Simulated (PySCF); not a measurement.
# CH2ClF: NMR shifts at several levels of theory

How much do the NMR shifts of CH2ClF (`FCCl`) depend on the level of theory, and what does each level cost?

Programs: PySCF 2.14.0, with density-fitted response routines of our own. Each step states its level of theory. These are calculated values for one molecule in the gas phase, unless marked as measured. Atoms are numbered from 0 throughout.

**Experimental background.**

G. Saielli, R. Bini, A. Bagno, Computational 19F NMR. 2. Organic compounds, RSC Adv. 2014, ESI (exp. from Berger-Braun-Kalinowski 1994 and Everett 1995) reports: 19F shift of F0 against CFCl3 (phase not stated) -168.7 ppm.

The runs below are set against these values where they give the same quantity.

## (1) The starting structure

5 atoms, charge 0, multiplicity 1; geometry from: MMFF94s. The atoms were then displaced at random by about 0.03 Å, so the start is not that level's minimum.

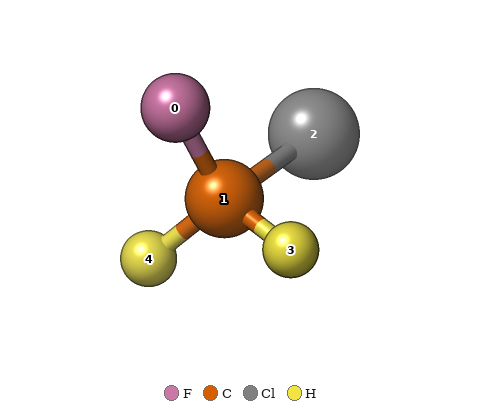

As it starts; fluorine pink, carbon orange, chlorine grey, hydrogen yellow, atoms numbered.

## (2) Optimising the geometry at PBE0-D3(BJ)/def2-SVP

The job: settings as JSON, then the geometry in Å.

```
{"job": {"xc": "PBE0", "basis": "def2-SVP", "d3": "d3bj", "grid": 1, "shake": 0.03, "kind": "geom"}, "charge": 0, "multiplicity": 1}
F     -0.702720     1.032110    -0.106670
C     -0.122180    -0.083740     0.004500
Cl     1.575200     0.201960    -0.088150
H     -0.263810    -0.507640     0.964420
H     -0.411660    -0.753160    -0.836220
```

The run is started by

```console
OMP_NUM_THREADS=1 python probes_run.py task.json out
```

One launch serves the whole session: the jobs run in the order shown.

What it wrote:

```text
step   0  E = -598.78350522  max force = 0.075893
step   1  E = -598.79205391  max force = 0.029546
step   2  E = -598.79418061  max force = 0.015794
step   3  E = -598.79453797  max force = 0.003911
step   4  E = -598.79456303  max force = 0.001237
step   5  E = -598.79457006  max force = 0.000504
step   6  E = -598.79457342  max force = 0.000506
step   7  E = -598.79458276  max force = 0.001324
step   8  E = -598.79459402  max force = 0.002436
step   9  E = -598.79460467  max force = 0.002638
step  10  E = -598.79461502  max force = 0.001397
step  11  E = -598.79461895  max force = 0.000229
optimisation converged
```

Run time: 7.4 s. Hardware: 1 thread of Arm Neoverse V2, shared host; peak memory 0.27 GiB.

Along the way:

```csv
step,energy from step 0 (eV),largest force component (eV/Å)
0,0.0000,3.9026
1,-0.2326,1.5193
2,-0.2905,0.8122
3,-0.3002,0.2011
4,-0.3009,0.0636
5,-0.3011,0.0259
6,-0.3012,0.0260
7,-0.3014,0.0681
8,-0.3017,0.1253
9,-0.3020,0.1357
10,-0.3023,0.0718
11,-0.3024,0.0118
```

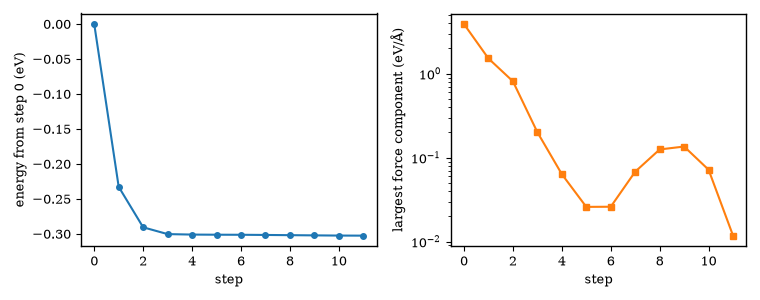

Energy and largest force along the relaxation.

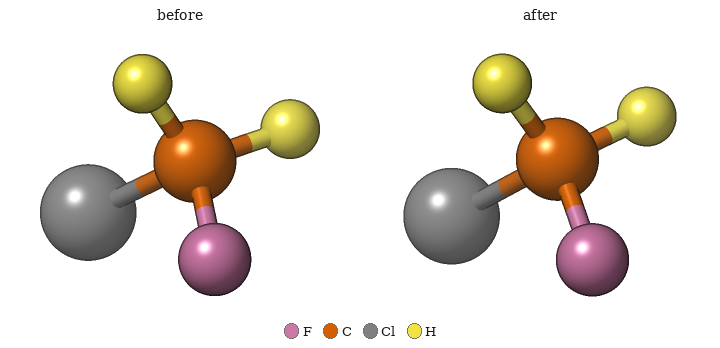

The geometry before (left) and after (right).

Close pairs (by a distance rule), those that changed most:

```csv
bond,before (Å),after (Å),change (Å)
F0–C1,1.263,1.344,+0.082
C1–Cl2,1.724,1.773,+0.050
C1–H3,1.059,1.100,+0.041
C1–H4,1.113,1.100,-0.013
```

The final coordinates are the input of the step that follows.

```csv
at the end point,value
point group (found at 0.08 Å tolerance),Cs
"rotational constants (GHz, main isotopes)","42.912, 5.683, 5.190"
dipole moment (D),1.82
```

## (3) Shielding tensors: HF/pcSseg-2

The job: settings as JSON, then the geometry in Å.

```
{"job": {"kind": "nmr", "xc": "HF", "basis": "pcSseg-2", "pop": false}, "charge": 0, "multiplicity": 1}
F     -0.814662     1.036529    -0.199107
C     -0.100662    -0.083881     0.006150
Cl     1.637590     0.233720    -0.143245
H     -0.281590    -0.459128     1.023716
H     -0.364709    -0.836835    -0.750574
```

Method: GIAO HF/pcSseg-2 NMR shielding, non-relativistic, gas phase.

What it wrote:

```text
final grid: 45304 points
cycle   1  E = -597.9412733635  dE =  3.113e-01  |g| = 6.244e-01  |ddm| = 1.370e+00
cycle   2  E = -598.0039531199  dE = -6.268e-02  |g| = 4.020e-01  |ddm| = 4.910e-01
cycle   3  E = -598.0321295701  dE = -2.818e-02  |g| = 4.305e-02  |ddm| = 1.831e-01
cycle   4  E = -598.0328904274  dE = -7.609e-04  |g| = 1.653e-02  |ddm| = 4.906e-02
cycle   5  E = -598.0329927010  dE = -1.023e-04  |g| = 5.517e-03  |ddm| = 1.666e-02
cycle   6  E = -598.0330083076  dE = -1.561e-05  |g| = 1.581e-03  |ddm| = 7.972e-03
cycle   7  E = -598.0330101166  dE = -1.809e-06  |g| = 3.618e-04  |ddm| = 3.128e-03
cycle   8  E = -598.0330102082  dE = -9.162e-08  |g| = 6.631e-05  |ddm| = 7.056e-04
cycle   9  E = -598.0330102112  dE = -2.947e-09  |g| = 1.606e-05  |ddm| = 1.111e-04
cycle  10  E = -598.0330102113  dE = -1.527e-10  |g| = 4.320e-06  |ddm| = 2.622e-05
converged SCF energy = -598.0330102113

GIAO shielding tensors (ppm)
atom      isotropic    diamagn.    paramagn.     s11        s22        s33       span
  0 F      394.949     466.494     -71.545    327.883    371.699    485.264    157.380
  1 C      107.430     233.699    -126.269     74.316    102.120    145.853     71.537
  2 Cl     805.222    1145.468    -340.245    519.729    829.412   1066.526    546.797
  3 H       26.224      27.902      -1.679     20.708     26.501     31.462     10.755
  4 H       26.221      27.874      -1.653     20.704     26.497     31.461     10.758
```

It took 1.8 s on 1 thread of Arm Neoverse V2, shared host; peak memory 0.46 GiB.

Shifts follow as δ = σ(reference) − σ, with reference shieldings (ppm) from runs at the same level and on the same kind of geometry: 1H TMS 31.68, 13C TMS 191.5, 19F CFCl3 245.3, 35Cl HCl 945. The references are single molecules in the gas phase, so shifts against H2O, NH3, PH3, H3PO4 or CFCl3 are not on the usual liquid scales and can be off by tens of ppm. Atoms listed in one row are averaged.

```csv
atoms,environment,σ (ppm),δ (ppm),measured
C1,sp3 CH2 bonded to Cl and F,107.4,84.0,–
"H3, H4",hydrogen on an sp3 CH2 bonded to Cl and F,26.22,5.46,–
F0,fluorine on an sp3 carbon,394.9,-149.7,-168.7
Cl2,chlorine bonded to C,805,140,–
```

Measured values: G. Saielli, R. Bini, A. Bagno, Computational 19F NMR. 2. Organic compounds, RSC Adv. 2014, ESI (exp. from Berger-Braun-Kalinowski 1994 and Everett 1995), against CFCl3.

## (4) Nuclear shieldings: LDA/pcSseg-2

The job: settings as JSON, then the geometry in Å.

```
{"job": {"kind": "nmr", "xc": "LDA", "basis": "pcSseg-2", "pop": false}, "charge": 0, "multiplicity": 1}
F     -0.814662     1.036529    -0.199107
C     -0.100662    -0.083881     0.006150
Cl     1.637590     0.233720    -0.143245
H     -0.281590    -0.459128     1.023716
H     -0.364709    -0.836835    -0.750574
```

Method: GIAO LDA/pcSseg-2 NMR shielding, non-relativistic, gas phase.

What it wrote:

```text
coarse grid: 5040 points
cycle   1  E = -596.9243733256  dE =  1.985e-01  |g| = 4.339e-01  |ddm| = 1.471e+00
cycle   2  E = -596.8488089625  dE =  7.556e-02  |g| = 8.356e-01  |ddm| = 6.497e-01
cycle   3  E = -596.9532204960  dE = -1.044e-01  |g| = 8.400e-02  |ddm| = 4.068e-01
cycle   4  E = -596.9543988974  dE = -1.178e-03  |g| = 4.125e-02  |ddm| = 8.766e-02
cycle   5  E = -596.9547007863  dE = -3.019e-04  |g| = 8.239e-03  |ddm| = 3.458e-02
cycle   6  E = -596.9547141864  dE = -1.340e-05  |g| = 3.697e-03  |ddm| = 7.312e-03
cycle   7  E = -596.9547171967  dE = -3.010e-06  |g| = 4.792e-04  |ddm| = 2.295e-03
final grid: 45304 points
cycle   8  E = -596.9484334682  dE = -3.789e-05  |g| = 3.752e-03  |ddm| = 1.476e-02
cycle   9  E = -596.9484284017  dE =  5.067e-06  |g| = 6.741e-03  |ddm| = 4.348e-03
cycle  10  E = -596.9484355853  dE = -7.184e-06  |g| = 8.355e-04  |ddm| = 2.924e-03
cycle  11  E = -596.9484356911  dE = -1.058e-07  |g| = 1.847e-04  |ddm| = 6.091e-04
cycle  12  E = -596.9484356980  dE = -6.939e-09  |g| = 3.982e-05  |ddm| = 1.440e-04
cycle  13  E = -596.9484356983  dE = -2.865e-10  |g| = 1.782e-05  |ddm| = 4.160e-05
converged SCF energy = -596.9484356983

GIAO shielding tensors (ppm)
atom      isotropic    diamagn.    paramagn.     s11        s22        s33       span
  0 F      347.661     466.545    -118.884    277.983    295.806    469.193    191.210
  1 C       75.988     238.025    -162.037     26.032     74.348    127.586    101.553
  2 Cl     705.563    1145.747    -440.183    373.359    744.515    998.815    625.456
  3 H       24.538      27.502      -2.964     18.905     25.430     29.280     10.375
  4 H       24.535      27.481      -2.946     18.900     25.425     29.279     10.379
```

It took 4.4 s on 1 thread of Arm Neoverse V2, shared host; peak memory 0.46 GiB.

This run: δ C1 104.3, F0 -209.4, Cl2 237, H3 6.23 ppm (means over like atoms).

## (5) Shielding tensors: PBE/pcSseg-2

The job: settings as JSON, then the geometry in Å.

```
{"job": {"kind": "nmr", "xc": "PBE", "basis": "pcSseg-2", "pop": false}, "charge": 0, "multiplicity": 1}
F     -0.814662     1.036529    -0.199107
C     -0.100662    -0.083881     0.006150
Cl     1.637590     0.233720    -0.143245
H     -0.281590    -0.459128     1.023716
H     -0.364709    -0.836835    -0.750574
```

Method: GIAO PBE/pcSseg-2 NMR shielding, non-relativistic, gas phase.

What it wrote:

```text
coarse grid: 5040 points
cycle   1  E = -599.0562192105  dE =  2.069e-01  |g| = 4.549e-01  |ddm| = 1.433e+00
cycle   2  E = -598.9714980546  dE =  8.472e-02  |g| = 8.755e-01  |ddm| = 6.722e-01
cycle   3  E = -599.0879219956  dE = -1.164e-01  |g| = 8.152e-02  |ddm| = 4.269e-01
cycle   4  E = -599.0891200866  dE = -1.198e-03  |g| = 3.671e-02  |ddm| = 8.607e-02
cycle   5  E = -599.0893629355  dE = -2.428e-04  |g| = 8.500e-03  |ddm| = 3.182e-02
cycle   6  E = -599.0893777652  dE = -1.483e-05  |g| = 3.689e-03  |ddm| = 7.605e-03
cycle   7  E = -599.0893807502  dE = -2.985e-06  |g| = 4.479e-04  |ddm| = 2.286e-03
final grid: 45304 points
cycle   8  E = -599.0944579165  dE = -6.660e-05  |g| = 9.394e-03  |ddm| = 2.046e-02
cycle   9  E = -599.0944282766  dE =  2.964e-05  |g| = 1.554e-02  |ddm| = 1.121e-02
cycle  10  E = -599.0944721134  dE = -4.384e-05  |g| = 2.476e-03  |ddm| = 7.385e-03
cycle  11  E = -599.0944729714  dE = -8.581e-07  |g| = 4.921e-04  |ddm| = 1.689e-03
cycle  12  E = -599.0944730148  dE = -4.336e-08  |g| = 1.377e-04  |ddm| = 3.488e-04
cycle  13  E = -599.0944730188  dE = -3.985e-09  |g| = 4.159e-05  |ddm| = 1.352e-04
cycle  14  E = -599.0944730192  dE = -3.948e-10  |g| = 9.423e-06  |ddm| = 3.475e-05
converged SCF energy = -599.0944730192

GIAO shielding tensors (ppm)
atom      isotropic    diamagn.    paramagn.     s11        s22        s33       span
  0 F      342.335     467.185    -124.851    272.820    299.293    454.891    182.070
  1 C       77.507     237.393    -159.886     28.685     76.795    127.040     98.354
  2 Cl     717.134    1145.971    -428.837    399.892    739.977   1011.533    611.640
  3 H       25.010      27.896      -2.886     19.400     25.854     29.775     10.375
  4 H       25.007      27.870      -2.863     19.396     25.850     29.775     10.379
```

Wall time 5.6 s (1 thread of Arm Neoverse V2, shared host); peak memory 0.49 GiB.

In short: δ C1 101.9, F0 -199.4, Cl2 217, H3 6.17 ppm (means over like atoms).

## (6) NMR shieldings: BLYP/pcSseg-2

The job: settings as JSON, then the geometry in Å.

```
{"job": {"kind": "nmr", "xc": "BLYP", "basis": "pcSseg-2", "pop": false}, "charge": 0, "multiplicity": 1}
F     -0.814662     1.036529    -0.199107
C     -0.100662    -0.083881     0.006150
Cl     1.637590     0.233720    -0.143245
H     -0.281590    -0.459128     1.023716
H     -0.364709    -0.836835    -0.750574
```

Level: GIAO BLYP/pcSseg-2 NMR shielding, non-relativistic, gas phase.

What it wrote:

```text
coarse grid: 5040 points
cycle   1  E = -599.3620646394  dE =  2.056e-01  |g| = 4.924e-01  |ddm| = 1.421e+00
cycle   2  E = -599.2567346076  dE =  1.053e-01  |g| = 9.727e-01  |ddm| = 7.364e-01
cycle   3  E = -599.3983307997  dE = -1.416e-01  |g| = 8.871e-02  |ddm| = 4.777e-01
cycle   4  E = -599.3997270292  dE = -1.396e-03  |g| = 4.046e-02  |ddm| = 9.426e-02
cycle   5  E = -599.4000198319  dE = -2.928e-04  |g| = 9.479e-03  |ddm| = 3.508e-02
cycle   6  E = -599.4000373709  dE = -1.754e-05  |g| = 4.500e-03  |ddm| = 8.608e-03
cycle   7  E = -599.4000418716  dE = -4.501e-06  |g| = 5.298e-04  |ddm| = 2.793e-03
final grid: 45304 points
cycle   8  E = -599.4017482745  dE = -4.861e-05  |g| = 6.992e-03  |ddm| = 1.803e-02
cycle   9  E = -599.4017258592  dE =  2.242e-05  |g| = 1.333e-02  |ddm| = 7.997e-03
cycle  10  E = -599.4017567025  dE = -3.084e-05  |g| = 9.615e-04  |ddm| = 5.682e-03
cycle  11  E = -599.4017568494  dE = -1.469e-07  |g| = 3.559e-04  |ddm| = 8.688e-04
cycle  12  E = -599.4017568702  dE = -2.083e-08  |g| = 1.339e-04  |ddm| = 2.545e-04
cycle  13  E = -599.4017568741  dE = -3.898e-09  |g| = 2.751e-05  |ddm| = 1.177e-04
cycle  14  E = -599.4017568743  dE = -1.589e-10  |g| = 5.328e-06  |ddm| = 2.310e-05
converged SCF energy = -599.4017568743

GIAO shielding tensors (ppm)
atom      isotropic    diamagn.    paramagn.     s11        s22        s33       span
  0 F      338.326     468.004    -129.679    266.946    298.160    449.871    182.924
  1 C       72.193     235.559    -163.366     23.099     71.865    121.614     98.515
  2 Cl     695.433    1146.257    -450.824    364.777    711.445   1010.077    645.299
  3 H       25.174      27.998      -2.823     19.594     26.064     29.864     10.270
  4 H       25.171      27.975      -2.804     19.590     26.060     29.864     10.274
```

It took 5.6 s on 1 thread of Arm Neoverse V2, shared host; peak memory 0.49 GiB.

In short: δ C1 102.8, F0 -195.2, Cl2 225, H3 6.20 ppm (means over like atoms).

## (7) Shielding tensors: BP86/pcSseg-2

The job: settings as JSON, then the geometry in Å.

```
{"job": {"kind": "nmr", "xc": "BP86", "basis": "pcSseg-2", "pop": false}, "charge": 0, "multiplicity": 1}
F     -0.814662     1.036529    -0.199107
C     -0.100662    -0.083881     0.006150
Cl     1.637590     0.233720    -0.143245
H     -0.281590    -0.459128     1.023716
H     -0.364709    -0.836835    -0.750574
```

Method: GIAO BP86/pcSseg-2 NMR shielding, non-relativistic, gas phase.

What it wrote:

```text
coarse grid: 5040 points
cycle   1  E = -599.4360333008  dE =  2.085e-01  |g| = 4.682e-01  |ddm| = 1.430e+00
cycle   2  E = -599.3459079029  dE =  9.013e-02  |g| = 9.032e-01  |ddm| = 6.696e-01
cycle   3  E = -599.4694766290  dE = -1.236e-01  |g| = 8.145e-02  |ddm| = 4.293e-01
cycle   4  E = -599.4706626511  dE = -1.186e-03  |g| = 3.702e-02  |ddm| = 8.483e-02
cycle   5  E = -599.4709012111  dE = -2.386e-04  |g| = 8.909e-03  |ddm| = 3.152e-02
cycle   6  E = -599.4709179544  dE = -1.674e-05  |g| = 3.659e-03  |ddm| = 7.754e-03
cycle   7  E = -599.4709208223  dE = -2.868e-06  |g| = 4.577e-04  |ddm| = 2.210e-03
final grid: 45304 points
cycle   8  E = -599.4725835890  dE = -5.885e-05  |g| = 6.416e-03  |ddm| = 1.887e-02
cycle   9  E = -599.4725812032  dE =  2.386e-06  |g| = 5.964e-03  |ddm| = 7.313e-03
cycle  10  E = -599.4725872546  dE = -6.051e-06  |g| = 2.035e-03  |ddm| = 4.639e-03
cycle  11  E = -599.4725879213  dE = -6.667e-07  |g| = 4.937e-04  |ddm| = 9.818e-04
cycle  12  E = -599.4725879635  dE = -4.223e-08  |g| = 4.823e-05  |ddm| = 3.287e-04
cycle  13  E = -599.4725879639  dE = -3.165e-10  |g| = 2.470e-05  |ddm| = 5.086e-05
converged SCF energy = -599.4725879639

GIAO shielding tensors (ppm)
atom      isotropic    diamagn.    paramagn.     s11        s22        s33       span
  0 F      343.923     466.609    -122.685    274.723    300.941    456.106    181.383
  1 C       77.488     237.775    -160.288     28.773     77.044    126.646     97.874
  2 Cl     717.122    1146.142    -429.020    398.775    738.558   1014.033    615.258
  3 H       25.081      27.905      -2.824     19.490     25.923     29.830     10.339
  4 H       25.078      27.879      -2.801     19.486     25.919     29.829     10.343
```

It took 5.3 s on 1 thread of Arm Neoverse V2, shared host; peak memory 0.49 GiB.

In short: δ C1 101.7, F0 -200.0, Cl2 213, H3 6.15 ppm (means over like atoms).

## (8) NMR shieldings: OPBE/pcSseg-2

The job: settings as JSON, then the geometry in Å.

```
{"job": {"kind": "nmr", "xc": "OPBE", "basis": "pcSseg-2", "pop": false}, "charge": 0, "multiplicity": 1}
F     -0.814662     1.036529    -0.199107
C     -0.100662    -0.083881     0.006150
Cl     1.637590     0.233720    -0.143245
H     -0.281590    -0.459128     1.023716
H     -0.364709    -0.836835    -0.750574
```

Level: GIAO OPBE/pcSseg-2 NMR shielding, non-relativistic, gas phase.

What it wrote:

```text
coarse grid: 5040 points
cycle   1  E = -599.2989818917  dE =  2.100e-01  |g| = 4.833e-01  |ddm| = 1.454e+00
cycle   2  E = -599.2101434502  dE =  8.884e-02  |g| = 8.945e-01  |ddm| = 7.099e-01
cycle   3  E = -599.3363690230  dE = -1.262e-01  |g| = 8.282e-02  |ddm| = 4.400e-01
cycle   4  E = -599.3377260054  dE = -1.357e-03  |g| = 3.232e-02  |ddm| = 8.679e-02
cycle   5  E = -599.3379085813  dE = -1.826e-04  |g| = 8.807e-03  |ddm| = 2.747e-02
cycle   6  E = -599.3379251270  dE = -1.655e-05  |g| = 3.643e-03  |ddm| = 8.022e-03
cycle   7  E = -599.3379280625  dE = -2.936e-06  |g| = 4.275e-04  |ddm| = 2.306e-03
final grid: 45304 points
cycle   8  E = -599.3365891054  dE = -1.943e-04  |g| = 2.189e-02  |ddm| = 4.876e-02
cycle   9  E = -599.3365731162  dE =  1.599e-05  |g| = 2.124e-02  |ddm| = 2.696e-02
cycle  10  E = -599.3366382596  dE = -6.514e-05  |g| = 5.548e-03  |ddm| = 1.559e-02
cycle  11  E = -599.3366427838  dE = -4.524e-06  |g| = 1.049e-03  |ddm| = 2.412e-03
cycle  12  E = -599.3366430480  dE = -2.642e-07  |g| = 9.768e-05  |ddm| = 8.844e-04
cycle  13  E = -599.3366430495  dE = -1.469e-09  |g| = 4.122e-05  |ddm| = 8.334e-05
cycle  14  E = -599.3366430498  dE = -3.060e-10  |g| = 1.697e-05  |ddm| = 3.025e-05
converged SCF energy = -599.3366430498

GIAO shielding tensors (ppm)
atom      isotropic    diamagn.    paramagn.     s11        s22        s33       span
  0 F      347.765     467.791    -120.026    282.376    307.810    453.110    170.733
  1 C       85.415     239.068    -153.653     38.551     85.061    132.632     94.082
  2 Cl     749.066    1146.453    -397.387    457.411    766.235   1023.552    566.141
  3 H       25.096      27.936      -2.841     19.500     25.826     29.961     10.460
  4 H       25.093      27.899      -2.806     19.496     25.822     29.960     10.464
```

It took 5.6 s on 1 thread of Arm Neoverse V2, shared host; peak memory 0.49 GiB.

This run: δ C1 99.0, F0 -192.6, Cl2 195, H3 6.10 ppm (means over like atoms).

## (9) Nuclear shieldings: KT2/pcSseg-2

The job: settings as JSON, then the geometry in Å.

```
{"job": {"kind": "nmr", "xc": "KT2", "basis": "pcSseg-2", "pop": false}, "charge": 0, "multiplicity": 1}
F     -0.814662     1.036529    -0.199107
C     -0.100662    -0.083881     0.006150
Cl     1.637590     0.233720    -0.143245
H     -0.281590    -0.459128     1.023716
H     -0.364709    -0.836835    -0.750574
```

Level: GIAO KT2/pcSseg-2 NMR shielding, non-relativistic, gas phase.

What it wrote:

```text
coarse grid: 5040 points
cycle   1  E = -604.7094287040  dE =  2.393e-01  |g| = 6.129e-01  |ddm| = 1.390e+00
cycle   2  E = -604.5488028735  dE =  1.606e-01  |g| = 1.179e+00  |ddm| = 8.833e-01
cycle   3  E = -604.7641527321  dE = -2.153e-01  |g| = 1.113e-01  |ddm| = 6.094e-01
cycle   4  E = -604.7663756755  dE = -2.223e-03  |g| = 3.812e-02  |ddm| = 1.079e-01
cycle   5  E = -604.7666359521  dE = -2.603e-04  |g| = 1.425e-02  |ddm| = 3.690e-02
cycle   6  E = -604.7666854805  dE = -4.953e-05  |g| = 3.906e-03  |ddm| = 1.155e-02
cycle   7  E = -604.7666885974  dE = -3.117e-06  |g| = 4.966e-04  |ddm| = 2.402e-03
final grid: 45304 points
cycle   8  E = -604.7680062830  dE = -2.164e-04  |g| = 2.604e-02  |ddm| = 5.659e-02
cycle   9  E = -604.7678387510  dE =  1.675e-04  |g| = 3.858e-02  |ddm| = 3.046e-02
cycle  10  E = -604.7680813181  dE = -2.426e-04  |g| = 6.504e-03  |ddm| = 2.119e-02
cycle  11  E = -604.7680881219  dE = -6.804e-06  |g| = 1.212e-03  |ddm| = 3.640e-03
cycle  12  E = -604.7680884594  dE = -3.374e-07  |g| = 3.322e-04  |ddm| = 1.220e-03
cycle  13  E = -604.7680884839  dE = -2.457e-08  |g| = 6.743e-05  |ddm| = 2.616e-04
cycle  14  E = -604.7680884849  dE = -1.016e-09  |g| = 9.373e-06  |ddm| = 4.614e-05
cycle  15  E = -604.7680884850  dE = -2.137e-11  |g| = 1.874e-06  |ddm| = 8.351e-06
converged SCF energy = -604.7680884850

GIAO shielding tensors (ppm)
atom      isotropic    diamagn.    paramagn.     s11        s22        s33       span
  0 F      339.756     466.935    -127.179    265.921    301.736    451.612    185.691
  1 C       83.544     238.285    -154.741     36.569     82.743    131.319     94.750
  2 Cl     736.698    1147.963    -411.264    431.857    761.311   1016.927    585.070
  3 H       25.020      28.027      -3.007     19.350     25.800     29.911     10.562
  4 H       25.017      27.998      -2.981     19.345     25.796     29.911     10.566
```

Wall time 5.9 s (1 thread of Arm Neoverse V2, shared host); peak memory 0.49 GiB.

This run: δ C1 98.7, F0 -203.4, Cl2 206, H3 6.16 ppm (means over like atoms).

(Part 1 of 2 ends here.)
